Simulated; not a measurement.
# Mode Grüneisen parameters of GaSb

GaSb, cubic, space group F4̄3m (No. 216), with a = 6.214 Å. Phonons computed with PBE by linear response on a 4 × 4 × 4 mesh of wavevectors (a plane-wave cutoff of 420 eV and 12 × 12 × 12 k-points).

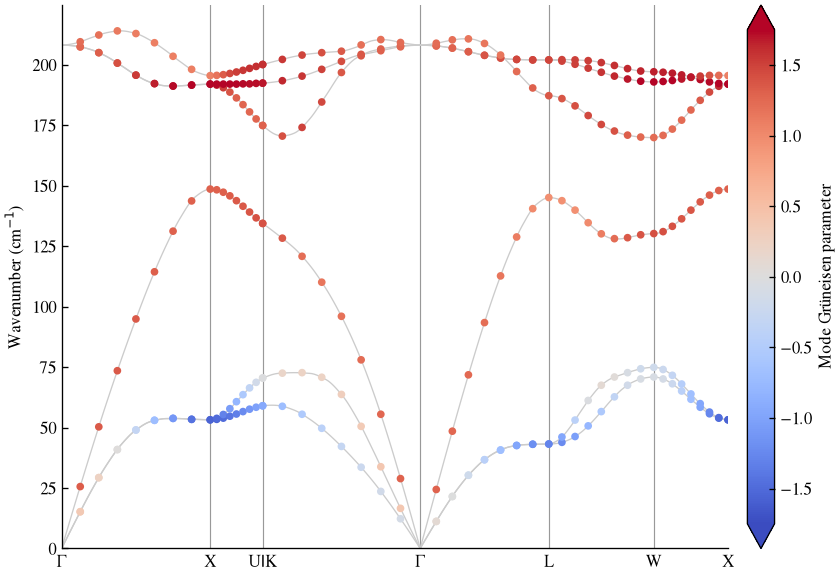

The Grüneisen parameter of a mode, −d ln ω / d ln V, tells how its frequency responds to a change of volume; here it comes from phonons at 98.5 and 101.5 % of the volume. Apart from Γ itself it runs on this path from −1.57 (at X, 53.2 cm⁻¹) to 1.77 (at W, 193 cm⁻¹). 27 % of the points are negative: these modes stiffen as the crystal expands, and where they dominate, at low temperature, they can make it contract on heating.

Run time: 5.3 min on 4 threads of Arm Neoverse V2, shared host (DFPT phonons, PBE, GaSb, 2 atoms, k-mesh 12×12×12, cutoff 420 eV, q-mesh 4×4×4).
